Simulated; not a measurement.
## Single-point calculation of CdAu3

System: CdAu3 (4 atoms in the cell).
Method: DFT PBEsol, scalar-relativistic, plane waves, PAW, no spin polarisation.

The structure derives from a Materials Project entry.

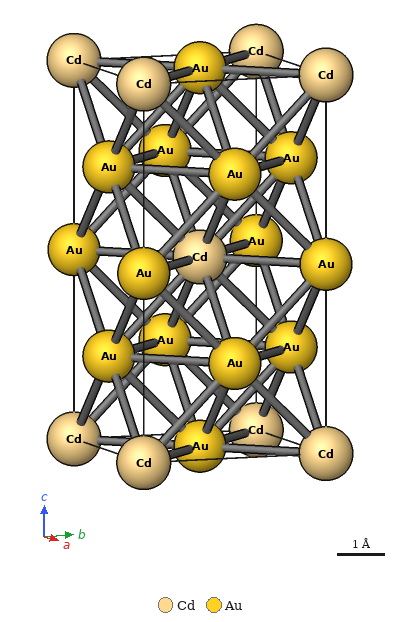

**Figure 1.** The structure as given in the input (ball-and-stick view of the cell 2 times as large as that of the calculation, set on its symmetry axes, seen slightly off an axis). Near neighbours in the crystal (not all of them lie inside the picture): Cd has 12 Au at 2.94 to 2.97 Å; Au has 8 Au at 2.94 to 2.97 Å and 4 Cd at 2.94 to 2.97 Å.

Input:
```yaml
crystal:
  lattice:
    - [-2.09973422, 2.09973422, 4.10805551]
    - [2.09973422, -2.09973422, 4.10805551]
    - [2.09973422, 2.09973422, -4.10805551]
  atoms:
    - { symbol: Cd, position: [0.0, 0.0, 0.0] }
    - { symbol: Au, position: [0.75, 0.25, 0.5] }
    - { symbol: Au, position: [0.25, 0.75, 0.5] }
    - { symbol: Au, position: [0.5, 0.5, 0.0] }
basis:
  ecutwfc: 420
  fft_grid_basis: typed
kpoints:
  mp_grid: { grid: [12, 12, 12] }
hamiltonian:
  xc: pbesol
scf:
  occupations: { method: gaussian, width: 0.05 }
output:
  forces: true
  stress: true
  eigenvalues: true
  bader: true
  write_density: true
  volumetric_format: npy
```

Launch command:
```bash
dft run input.yaml --threads 1 --pin off --max-ram 2560MiB --backend cpu --events-out ev --progress --plain --runs-dir out
```

Output:
```
Engine: dft, aarch64-unknown-linux-gnu
Pseudopotentials: kind: paw
Pseudopotential: Cd, paw, valence charge 20, recommended cutoff 420 eV (normal), Cd.paw
Pseudopotential: Au, paw, valence charge 19, recommended cutoff 420 eV (normal), Au.paw
Functional definition: PBEsol
  exchange = pbesol_x
  correlation = pbesol_c
Crystal: 4 atoms, lattice volume = 72.448 Å³
Basis set: ecut = 420 eV, 1401 PW (Γ), exchange–correlation on 72×72×72 points (8 copies of the dense FFT grid, shifted against one another)
Bands: 47, of which v1, the nominal top of the filled ones, is band 39 counted from 1 (38 counted from 0)
Symmetry: 16 space group operations
Space group: I4/mmm (ITA 139), of the structure as read, at distance tolerance 4.2e-5 Å
k-points: 163 of 1728
Non-local potential: Cd, projectors of the file, l = 0: 3, l = 1: 2, l = 2: 2, l = 3: 1
Non-local potential: Au, projectors of the file, l = 0: 3, l = 1: 2, l = 2: 2, l = 3: 1
PAW form: soft (Blöchl's): semilocal exchange-correlation on the pseudo side does not see the compensation charge
PAW frozen core: Cd, regenerated for the run's functional, and the local potential with it (the file was generated under x = pbe(κ = 0.804, μ = 0.2195149727645171), c = pbe(β = 0.06672455060314922))
PAW frozen core: Au, regenerated for the run's functional, and the local potential with it (the file was generated under x = pbe(κ = 0.804, μ = 0.2195149727645171), c = pbe(β = 0.06672455060314922))
PAW one-centre angular grid: Cd, 590 points (default); XC on 64 Gauss nodes
PAW one-centre angular grid: Au, 590 points (default); XC on 64 Gauss nodes
Initial density: superposition of atomic densities (neutral atoms: chi_scale 0, normalization atom), corrected by the library's trained network
Initial wavefunctions: pseudopotential atomic-orbital guess
Functional: x = pbesol(κ = 0.804, μ = 0.12345679012345678), c = pbesol(β = 0.046)
SCF iter   1: F=—  HF=-47205.875033 eV  |F-HF|=—  |Δ(HF+E_count)|=         —  Δρ=5.96e-3  dr2=2.36e-2  ethr=1.77e-3  ⟨swp⟩=6.3  Hψ=26171  notcnv=0  defer=45
preconditioner: auto → Kerker (q_TF=auto, 2.756 Å⁻¹)  [metal: Δε(μ)=0.030 eV  Ē_g=11.518 eV  σ=0.050 eV  W_gap=0.33  n_scr=30 (ndim 8)  ℏωp=29.3 eV  f_vac=0.000  D(μ)=1.38/eV (n_scr^D=10)]
SCF iter   2: F=—  HF=-47205.870902 eV  |F-HF|=—  |Δ(HF+E_count)|=   4.13e-3  Δρ=2.33e-3  dr2=3.37e-3  ethr=3.06e-5  ⟨swp⟩=2.2  Hψ=12759  notcnv=0  defer=253
SCF iter   3: F=—  HF=-47205.869854 eV  |F-HF|=—  |Δ(HF+E_count)|=   1.05e-3  Δρ=6.11e-4  dr2=1.59e-4  ethr=4.37e-6  ⟨swp⟩=2.0  Hψ=10109  notcnv=0  defer=253
SCF iter   4: F=—  HF=-47205.869832 eV  |F-HF|=—  |Δ(HF+E_count)|=   2.16e-5  Δρ=1.29e-4  dr2=6.21e-6  ethr=2.06e-7  ⟨swp⟩=2.0  Hψ=11873  notcnv=0  defer=253
SCF iter   5: F=—  HF=-47205.869827 eV  |F-HF|=—  |Δ(HF+E_count)|=   5.35e-6  Δρ=3.01e-5  dr2=8.23e-7  ethr=8.07e-9  ⟨swp⟩=2.1  Hψ=12683  notcnv=0  defer=253
SCF iter   6: F=—  HF=-47205.869827 eV  |F-HF|=—  |Δ(HF+E_count)|=   9.37e-8  Δρ=1.07e-5  dr2=1.10e-7  ethr=1.07e-9  ⟨swp⟩=2.0  Hψ=9887  notcnv=0  defer=253
SCF iter   7: F=-47205.869827 eV  HF=-47205.869827 eV  |F-HF|=5.20e-9  |Δ(HF+E_count)|=   2.93e-8  Δρ=2.79e-6  dr2=8.67e-9  ethr=1.30e-10  ⟨swp⟩=8.6  Hψ=30562  notcnv=0
SCF 1 converged in 7 iterations: F = -47205.869827 eV  dr2 = 8.67e-9
  greatest PAW one-centre occupation: 1.001 electrons in one spin orbital (limit 2), on the Au atom at site 2 (counted from 0), in its partial waves of l = 0
SCF converged after 7 iterations
Free energy (F): -47205.869827 eV
Harris-Foulkes:  -47205.869827 eV  (|F-HF|=5.20e-9)
Internal energy: -47205.868129 eV  (E = F + TS)
E sigma→0 (E₀):  -47205.868978 eV
Entropy (-TS):   -0.001697 eV (-0.424 meV/atom)
Fermi energy:    18.719974 eV
--- Per-component energies (eV) ---
  E_band       = -1040.912186
  E_kinetic    = 2317.151092
  E_local      = -8022.199815  (includes V_loc(G=0)·N_el)
  E_nonlocal   = 268.075956
  E_hartree    = 3535.067908
  E_xc         = -855.075060
  E_vxc        = -1044.681586  (∫ρ·V_xc dr)
  E_paw        = -32710.148990  (= ΣΔE_a)
  E_vpaw       = -1629.391469  (= ΣTr[D̂ρ^β])
  E_aug_tail   = 0.004164  (compensation charges beyond the density's cutoff)
  E_ewald      = -11740.013781
  E_core_change = 1.270397  (= ΣΔE_core)
  E_smearing   = -0.001697  (= −TS)
  E_closure    = -0.000000  (closes the sum)
  Σ components = -47205.869827   (vs F -47205.869827, Δ=0.00e0)
--- Forces (eV/Å), atoms counted from 1 ---
  atom   1  Cd    -0.00000000     0.00000000    -0.00000000
  atom   2  Au    -0.00000000     0.00000000     0.00000000
  atom   3  Au     0.00000000     0.00000000     0.00000000
  atom   4  Au    -0.00000000     0.00000000    -0.00000000
  max |Σ_I F_I| component: 1.39e-17 eV/Å
--- Stress (GPa, compression-positive) ---
       -4.728954       0.000000       0.000000
        0.000000      -4.728954       0.000000
        0.000000      -0.000000      -3.958371
  P = ⅓ Tr σ = -4.4721 GPa (-44.721 kbar)
--- Band table (eV; the first three rows and the last of 163) ---
  k-point 0: bands = ["-86.8944", "-86.8888", "-86.8625", "-83.8361", "-44.9275", "-44.9275", "-44.9237", "-38.3417", "-38.3170", "-38.3170", "-38.2969", "-38.2877", "-38.2877", "-38.2279", "-38.2279", "-38.2027", "9.0820", "9.7784", "9.7966", "9.8528", "9.9678", "9.9678", "12.8727", "12.9487", "13.0691", "13.4919", "13.4919", "13.8384", "13.8384", "14.2967", "15.2497", "15.2707", "15.4489", "15.9921", "16.0427", "16.0427", "16.7113", "19.3475", "22.2493", "22.5439", "23.7167", "23.7440", "23.7440", "23.7982", "23.7982", "25.8248", "26.9252"]
  k-point 1: bands = ["-86.8942", "-86.8890", "-86.8625", "-83.8361", "-44.9275", "-44.9275", "-44.9237", "-38.3414", "-38.3169", "-38.3116", "-38.3051", "-38.2884", "-38.2797", "-38.2329", "-38.2278", "-38.2031", "9.2278", "9.7984", "9.8306", "9.8770", "9.9510", "9.9730", "12.9558", "12.9617", "13.0911", "13.4170", "13.5677", "13.7991", "13.8393", "14.2953", "15.2451", "15.2540", "15.4548", "15.7452", "15.9032", "15.9468", "16.5948", "19.8086", "21.6859", "21.7457", "22.9427", "23.0607", "23.4662", "24.8831", "25.1128", "26.6494", "26.8405"]
  k-point 2: bands = ["-86.8936", "-86.8894", "-86.8626", "-83.8361", "-44.9276", "-44.9275", "-44.9237", "-38.3411", "-38.3162", "-38.3160", "-38.2968", "-38.2909", "-38.2691", "-38.2457", "-38.2275", "-38.2044", "9.6183", "9.8404", "9.9009", "9.9408", "9.9506", "9.9832", "12.8129", "13.1799", "13.1827", "13.4012", "13.6882", "13.7763", "13.8670", "14.3194", "15.1528", "15.1578", "15.2385", "15.4682", "15.6492", "15.6721", "16.4260", "20.8657", "20.9498", "21.2004", "21.5650", "21.8041", "22.9430", "25.5733", "26.7107", "27.2626", "27.8921"]
  k-point 162: bands = ["-86.8938", "-86.8888", "-86.8631", "-83.8361", "-44.9275", "-44.9275", "-44.9235", "-38.3376", "-38.3376", "-38.3109", "-38.2959", "-38.2528", "-38.2528", "-38.2421", "-38.2421", "-38.2352", "9.6109", "9.7429", "9.8096", "9.8096", "9.8921", "11.3605", "11.6444", "12.7310", "13.0601", "13.2224", "13.2224", "13.5311", "14.6547", "15.0441", "15.0600", "15.0600", "15.7545", "15.8538", "16.3155", "16.3418", "16.3418", "16.7091", "18.9859", "18.9859", "22.8765", "23.3779", "27.5448", "27.8691", "27.8691", "28.2283", "31.7736"]
--- Bader charges: 4 sites ---
  site symbol  charge [e]  shift [e]
     0     Cd      0.6299     0.0000
     1     Au     -0.2113     0.0000
     2     Au     -0.2113     0.0000
     3     Au     -0.2072     0.0000
  estimated error of the sums over rays = 4.5e-4 e
```

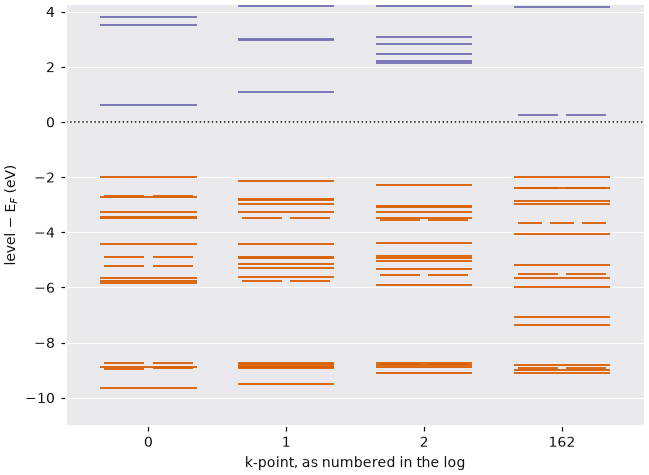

**Figure 2.** Kohn–Sham levels near the Fermi level (dotted) at the few k-points that the log prints; levels within 0.02 eV of each other stand side by side. The system is metallic on the full mesh.

Results in brief:

- outcome: converged
- space group (tolerance 0.01 Å): I4/mmm (139)
- electrons treated: 77
- free energy: −47205.8698 eV
- Fermi energy: 18.720 eV
- gap on the k-point mesh: none (metallic)
- pressure: −4.47 GPa
- largest force (length of the vector): under 0.001 eV/Å
- hardware: 1 thread of Arm Neoverse V1, 24 GiB of memory available, shared host
- wall time: 52 s
- peak memory: 0.6 GiB

Spin–orbit coupling is left out, which matters for Au.
